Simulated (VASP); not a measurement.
# Counting the atoms in a cell of ZrNi

ZrNi in the orthorhombic space group Cmcm, with a = 3.238 Å, b = 9.833 Å and c = 4.048 Å. Cell and atoms were relaxed with PBEsol in VASP.

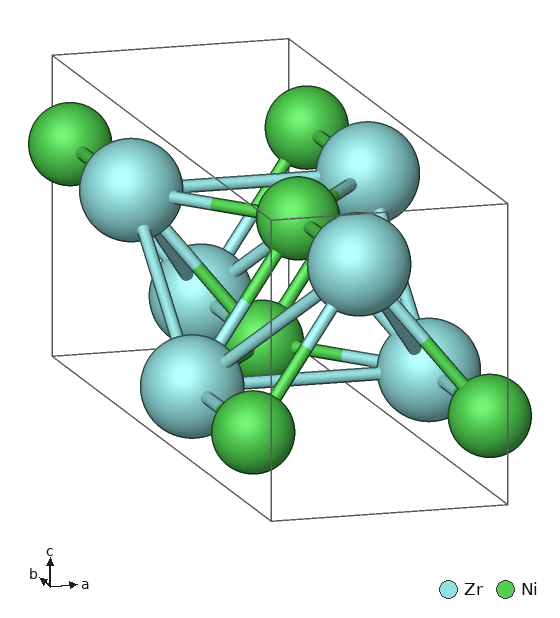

The picture shows more atoms than one cell owns: a corner is shared by eight cells, an edge by four and a face by two. That gives:

| element | place | drawn | share of each | atoms |
| --- | --- | --- | --- | --- |
| Zr | on a face | 4 | 1/2 | 2 |
| Zr | inside | 2 | 1 | 2 |
| Ni | on a face | 4 | 1/2 | 2 |
| Ni | inside | 2 | 1 | 2 |

So the cell holds 4 Zr and 4 Ni, which is four formula units of ZrNi.

Its volume is 128.88 Å³ and the atoms in it weigh 599.67 u, so the density is 599.67 × 1.6605 / 128.88 = 7.73 g/cm³.

The relaxed cell's volume is 3.2 % smaller than the measured one.

Run time: 2.3 min on 4 MPI ranks of Intel Xeon 6975P-C (Granite Rapids), shared host (VASP, cell relaxation, PBEsol, spin-polarised, ZrNi, 4 atoms, k-mesh 7×6×7, cutoff 400 eV).
